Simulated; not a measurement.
# The substitutional impurity Rb_Al in AlN (P6_3mc) at charge 0, part 2 of 2

Aim: the structure, spin and electronic states of Rb_Al in AlN (P6_3mc) with charge 0. The model is a cell of 72 host atoms with 1 Al taken out and 1 Rb put in.

Plane-wave PAW DFT, r2SCAN; relaxation and single points of a defect supercell.

So far: The starting structure; Geometry, r2SCAN.

**3. Single point**

Level of this step: plane-wave PAW DFT, r2SCAN; single point of a neutral defect supercell on the structure relaxed with r2SCAN; PAW set soft_1.

The relaxed structure is kept and the sampling changed to a 2×2×2 shifted mesh. This run also reports how far each state near the gap is spread, and the spin density at the nuclei.

The sampling is now a 2×2×2 shifted mesh.

q0_M2.point/input.yaml

```yaml
crystal:
  checkpoint: "../q0_M2.relax.run"
  host: checkpoint
basis:
  ecutwfc: 500
  xc_grid: 2
hamiltonian:
  xc: r2scan
  pseudopotentials: { kind: paw, paw: { folder: soft_1 } }
kpoints:
  mp_grid: { grid: [2, 2, 2], shift: [0.5, 0.5, 0.5] }
magnetization:
  spin_polarized: true
  initial_magnetization: 2
  spin_locking: { lock_magnetization: hard }
scf:
  occupations: { method: fermi_dirac, width: 0.01 }
  max_iter: 60
output:
  forces: true
  eigenvalues: true
  charged_corrections:
    epsilon: [4.49, 4.49, 4.72]
    static_epsilon: [8.15, 8.15, 9.65]
    defect_position: [0.444444, 0.555556, 0.499602]
  eigenstates: { localisation: true }
  populations: true
  efg: {}
  band_densities: [{ bands: [v1, v1] }, { bands: [c1, c1] }]
  write_density: true
  write_potential: true
  volumetric_format: npy
checkpoint:
  read: "../q0_M2.relax.run"
  write: "../q0_M2.point.run"
  compress: false
  write_wavefunctions: false
  write_every: 100000
```

On the command line:

```
> dft run input.yaml --threads 4 --pin off --max-ram 15073MiB --backend cpu --events-out ev --progress --plain --runs-dir out
```

Numbers of over 12 decimals in the logs are rounded to 6 here.

Log:

```text
[...]
crystal.checkpoint: the structure is that of <dir>, a `relax` run, at its step 13: its result, under r2scan at a charge of 0 e; 72 atoms read, 0 with a starting moment; crystal.structure_sha256 for this input is
Rb: output.efg is read without spin–orbit coupling, which moves field gradients at and beside such atoms by some per cent and up to a factor of two; PAW files take it under magnetization.noncollinear and magnetization.spin_orbit
[...]
Crystal: 72 atoms, lattice volume = 748.907 Å³
Basis set: ecut = 500 eV, 18913 PW (Γ), exchange–correlation on 144×144×150 points (8 copies of the dense FFT grid, shifted against one another)
Bands: 220, of which v1, the nominal top of the filled ones, is band 147 counted from 1 (146 counted from 0)
Symmetry: 1 space group operations
[...]
k-points: 4 of 8 (time reversal used)
[...]
Stability of the state it starts from, as read at its close in the collinear treatment: not read, because the mixer in use, unlike msr1, does not test its closes by its own steps (another_mixer); its run was given moments
Starting moments: Σ|m| = 2 μB on 72 of 72 sites; this step starts from the density that it was given
[...]
SCF iter  12: F=-36152.179843 eV  HF=-36152.179843 eV  |F-HF|=1.28e-8  |Δ(HF+E_count)|=   1.73e-8  Δρ=1.20e-6 (↑1.05e-6 ↓1.20e-6)  dr2=1.98e-8  dr2_τ=2.68e-10  dr2_m=1.28e-9  M=2.000 μB ∫|m|=2.234 μB  ethr=3.40e-11  ⟨swp⟩=18.1  Hψ=13321  notcnv=0
SCF 1 converged in 12 iterations: F = -36152.179843 eV  dr2 = 1.98e-8
[...]
this state was not tested for a lower state beside it, because the mixer in use, unlike msr1, does not test its closes by its own steps (another_mixer; see scf.mixing.algorithm and scf.lower_state_search)
SCF converged after 12 iterations
Magnetization: 2.0000 μB (148.0000 up, 146.0000 down)
Absolute magnetization: 2.2374 μB (∫|ρ↑−ρ↓|, with the PAW one-centre terms)
[...]
Per-site moments (μB) at R_I (Å): [(2.8568336742060832e-5, 0.769841), (0.000531808, 0.748136), (0.00334556, 0.775249), [... 69 left out ...]
Free energy (F): -36152.179843 eV
[...]
Internal energy: -36152.179843 eV  (E = F + TS)
E sigma→0 (E₀):  -36152.179843 eV
Fermi energy:    8.261262 (↑ 10.192230, ↓ 8.261262) eV
[...]
--- Forces (eV/Å), atoms counted from 1 ---
  atom   1  Al     0.02214783    -0.02825752    -0.02417544
  atom   2  Al    -0.01987540    -0.01631169     0.00665311
  [... 6 atoms left out ...]
  atom   9  Al     0.05771619     0.00133091    -0.09519919
  atom  10  Al    -0.07012458     0.06274823     0.01027379
  atom  11  N      0.04418411    -0.10681520     0.09123818
  [... 22 atoms left out ...]
  atom  34  Rb    -0.07245058     0.03098902    -0.21014116
  atom  35  N      0.06002848    -0.04039451     0.02276640
  atom  36  N     -0.04304940     0.01652130     0.01936308
  [... 3 atoms left out ...]
  atom  40  N     -0.05701335     0.03501309     0.11078203
  [... 1 atom left out ...]
  atom  42  Al    -0.01165119     0.00798533    -0.01655598
  atom  43  N      0.08021309     0.01785883     0.07510953
  [... 29 atoms left out ...]
  max |Σ_I F_I| component: 2.87e-2 eV/Å
--- PAW observables at the nuclei: V_zz in 10²¹ V/m², potentials from the cell's mean, atoms counted from 1 ---
  [... 2 lines on atoms farther from the defect left out ...]
  atom   2  Al V_zz =    -1.780177   η = 0.5326   by run symmetry: allowed
            electrostatic potential = -1231.447654 V   contact ρ = 10108.385664 e/Å³   contact ρ_s (e/Å³): all electrons -0.050821, valence -0.052182
  [... 12 lines on atoms farther from the defect left out ...]
  atom   9  Al V_zz =    +0.918234   η = 0.9728   by run symmetry: allowed
[...]
atom  10  Al V_zz =    -1.850446   η = 0.5019   by run symmetry: allowed
[...]
atom  11  N  V_zz =    +0.830246   η = 0.2626   by run symmetry: allowed
[...]
atom  34  Rb V_zz =   -10.229728   η = 0.5459   by run symmetry: allowed
[...]
atom  35  N  V_zz =    +7.131602   η = 0.0501   by run symmetry: allowed
[...]
atom  36  N  V_zz =    +0.488345   η = 0.4506   by run symmetry: allowed
[...]
atom  40  N  V_zz =    -2.109106   η = 0.0592   by run symmetry: allowed
[...]
atom  42  Al V_zz =    -1.392422   η = 0.2820   by run symmetry: allowed
[...]
atom  43  N  V_zz =    +7.348657   η = 0.0406   by run symmetry: allowed
[...]
--- Band table (eV; the first three rows and the last of 8) ---
[...]
[... further k-points left out ...]
--- Löwdin populations: 72 sites ---
  site symbol       q [e]    m [muB]
     0     Al      1.8573    -0.0001
     1     Al      1.8938    -0.0091
  [... 6 atoms left out ...]
     8     Al      1.8807    -0.0053
     9     Al      1.8929    -0.0096
    10      N      6.0776     0.2508
  [... 22 atoms left out ...]
    33     Rb      7.8818     0.0745
    34      N      5.8778     0.7020
    35      N      6.0428     0.0280
  [... 3 atoms left out ...]
    39      N      6.1318     0.0347
  [... 1 atom left out ...]
    41     Al      1.8920    -0.0177
    42      N      5.8690     0.7167
  [... 29 atoms left out ...]
  spilling = 0.008582 (of n_electrons = 294.000000)
--- Band densities, each state counted as filled ---
  window                                       electrons  max residual (eV)  cut levels
  bands: [v1, v1]                    1.000000 + 1.000000             3.3e-4           0
  bands: [c1, c1]                    1.000000 + 1.000000             3.2e-4           0
```

The job ended after 4.1 min (4 threads of Arm Neoverse V1, shared host; peak memory 4.6 GiB).

Reading the cycles: dr2 is the Hartree energy of the density residual (eV), the measure of convergence; HF is the Harris–Foulkes estimate of the energy, which meets the free energy F at convergence.

Under r2SCAN at a 2×2×2 shifted mesh the largest force component on this structure is 0.21 eV/Å, so it isn't at rest in these settings.

States next to the filling edge at the first k-point, on the run's own zero (eigenstates.tsv). The participation number counts the atoms that a state is spread over, of 72; bands count from 0.

| spin | band | energy (eV) | occupation | participation | largest share on | share |
| --- | --- | --- | --- | --- | --- | --- |
| down | 140 | 6.742 | 1.00 | 37.8 | N47 | 0.06 |
| down | 141 | 6.780 | 1.00 | 34.2 | N11 | 0.08 |
| down | 142 | 6.829 | 1.00 | 28.4 | N40 | 0.09 |
| down | 143 | 6.926 | 1.00 | 25.2 | N11 | 0.11 |
| down | 144 | 7.740 | 1.00 | 4.9 | N40 | 0.43 |
| down | 145 | 7.996 | 1.00 | 4.3 | N11 | 0.45 |
| down | 146 | 8.527 | 0.00 | 7.2 | N43 | 0.26 |
| down | 147 | 8.871 | 0.00 | 4.8 | N35 | 0.32 |
| down | 148 | 13.021 | 0.00 | 56.1 | Al69 | 0.03 |
| down | 149 | 13.132 | 0.00 | 58.2 | Al29 | 0.03 |
| down | 150 | 13.225 | 0.00 | 58.4 | Al45 | 0.03 |
| up | 142 | 6.729 | 1.00 | 29.7 | N43 | 0.10 |
| up | 143 | 6.786 | 1.00 | 22.4 | N39 | 0.12 |
| up | 144 | 6.862 | 1.00 | 25.7 | N35 | 0.12 |
| up | 145 | 6.944 | 1.00 | 19.6 | N43 | 0.11 |
| up | 146 | 7.547 | 1.00 | 3.6 | N11 | 0.51 |
| up | 147 | 7.770 | 1.00 | 4.7 | N40 | 0.44 |
| up | 148 | 13.006 | 0.00 | 55.7 | Al69 | 0.03 |
| up | 149 | 13.091 | 0.00 | 57.8 | N19 | 0.03 |
| up | 150 | 13.209 | 0.00 | 58.0 | Al45 | 0.04 |
| up | 151 | 13.258 | 0.00 | 57.7 | Al58 | 0.04 |
| up | 152 | 13.393 | 0.00 | 57.6 | Al18 | 0.04 |

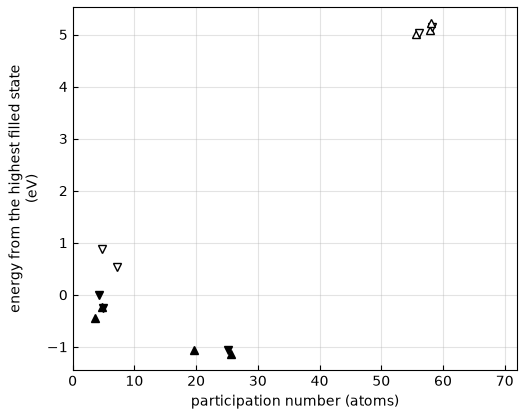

States next to the filling edge at the first k-point: energy against spread. Filled marks are occupied, open marks empty; triangles up and down are the spins.

Under r2SCAN at the first k-point of a 2×2×2 shifted mesh, the highest filled state is spin down, spread over 4 of 72 atoms, and the lowest empty one, 0.53 eV above it, is spin down, spread over 7 of 72 atoms.

Valence electrons by atom (Löwdin), nearest atoms first, with the excess over far atoms of the same element, which can also hold differences between inequivalent host sites (the log counts sites from 0):

```
atom  distance from the centre (Å)  electrons  excess
Rb34                          0.17      7.882       -
 N11                          2.27      6.078   0.006
 N43                          2.38      5.869  -0.203
 N35                          2.38      5.878  -0.194
 N40                          2.57      6.132   0.060
 N36                          3.09      6.043  -0.029
 Al2                          3.13      1.894   0.036
Al10                          3.13      1.893   0.035
```

The largest moments in the atoms' spheres: N43 0.49, N35 0.48, N11 0.17, Rb34 0.09, N27 0.08, N59 0.07 μB.

Contact couplings A = (2/3) μ0 ge μB gN μN ρs / (2S h), for each element's most abundant magnetic isotope:

```
atom  isotope  distance from the centre (Å)  contact spin density (e/Å³)  A (MHz)
Rb34     85Rb                          0.17                         2.42     77.8
 N43      14N                          2.38                        0.671     16.1
 N35      14N                          2.38                        0.657     15.7
Al66     27Al                          3.18                       -0.154    -13.3
Al58     27Al                          3.18                       -0.152    -13.1
Al42     27Al                          3.17                       -0.126    -10.9
Al41     27Al                          3.22                       -0.121    -10.4
Al26     27Al                          3.17                       -0.120    -10.3
Al33     27Al                          3.22                       -0.119    -10.3
 N11      14N                          2.27                        0.203      4.9
```

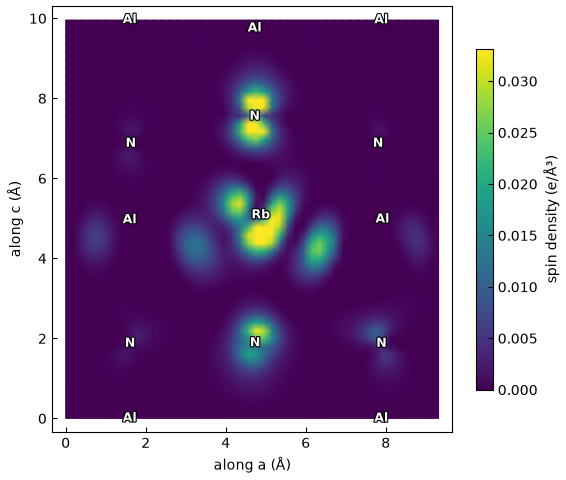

Spin density in the ac plane at fractional y = 0.556, through the centre, with atoms of Al and N and Rb within 0.45 Å of it.

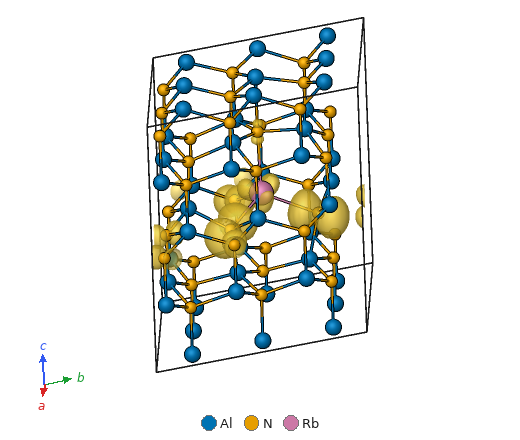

Surface of spin density = 0.035 e/Å³, which holds about 70 % of the integral of its size.

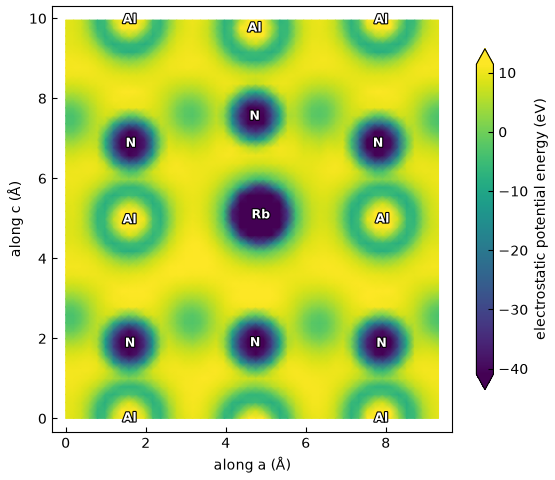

Electrostatic potential energy in the ac plane at fractional y = 0.556, through the centre, with atoms of Al and N and Rb within 0.45 Å of it. With pseudopotentials it is smooth inside the atoms' cores, unlike the true potential.

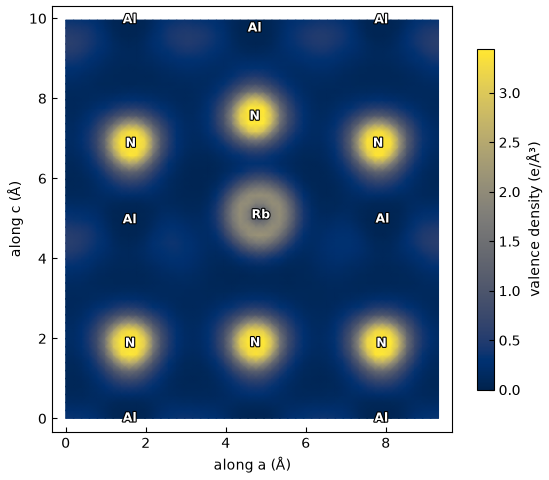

Valence density in the ac plane at fractional y = 0.556, through the centre, with atoms of Al and N and Rb within 0.45 Å of it. It is the smooth field of the valence electrons, not physical close to the nuclei.

From the caveats of place-levels on the r2SCAN run of this state at a 2×2×2 shifted mesh, each cut to its opening words:

- charge 0 (2 μB): its alignment with the host at atomic sites is doubtful: the mean over the far sites moves by -0.0743 eV from their farther parts to their nearer, more than [...]
- charge 0 (2 μB): its displacements don't fall off away from the defect: farther atoms stand 0.032 Å off the host's places
- charge 0 (2 μB): flagged: stability check not made

**4. Outcome**

* charge: 0
* total moment: 2.00 μB, locked in the input
* energy gained in the first finished relaxation of this state as set up: 10.92 eV, from the randomly displaced start
* largest displacement from the ideal sites: 0.67 Å
* neighbours of Rb34: N 2.36, N 2.37, N 2.43, N 2.46, Al 3.07, Al 3.07, Al 3.08, Al 3.09 Å
* move of Rb34 off its site: 0.17 Å
* highest filled state at the first k-point: spin down, spread over 4 of 72 atoms
* lowest empty state at the first k-point: 0.53 eV above it, spin down, spread over 7 of 72 atoms
* largest moment in an atom's sphere: 0.49 μB on N43; 1 other comes within a tenth of that

**Reading.** At charge 0 the cell relaxes by 10.92 eV from its start (a figure that depends in part on that start) in its first finished relaxation; after the last one (r2SCAN) atoms stand up to 0.67 Å from the ideal sites; at the first k-point the highest filled state is spread over 4 of 72 atoms and the lowest empty one lies 0.53 eV above it. place-levels (r2SCAN) holds charge 0 at 2 μB (lowest) and 0 μB (0.65 eV over the lowest), and puts (+1/0) at 0.72 eV and (0/−1) at 1.53 eV above the valence top, with a gap of 4.88 eV. The energy fell by 10.925 eV from the randomly displaced start; against the sites as typed, N40 ends farthest off, by 0.67 Å. What this leaves open: r2SCAN makes the gap too small and tends to spread out bound carriers; force components of up to 0.21 eV/Å remain in a run at the final settings.

[Logs are printed without paths, hosts, clocks, repeated set-up lines and the standing remarks that a program may print on its own settings, such as how far it seeks lower states.]

[Hosts, paths, dates, database ids (printed as entryN), source tags and the programs' standing remarks are cut or masked in the printed files.]

[A defect's name tells the site on which it was built; relaxed atoms can leave that site.]

[For some hosts the program warned that the k-mesh of the response run may be too coarse for force constants and the static dielectric constant; such warnings are not shown here.]
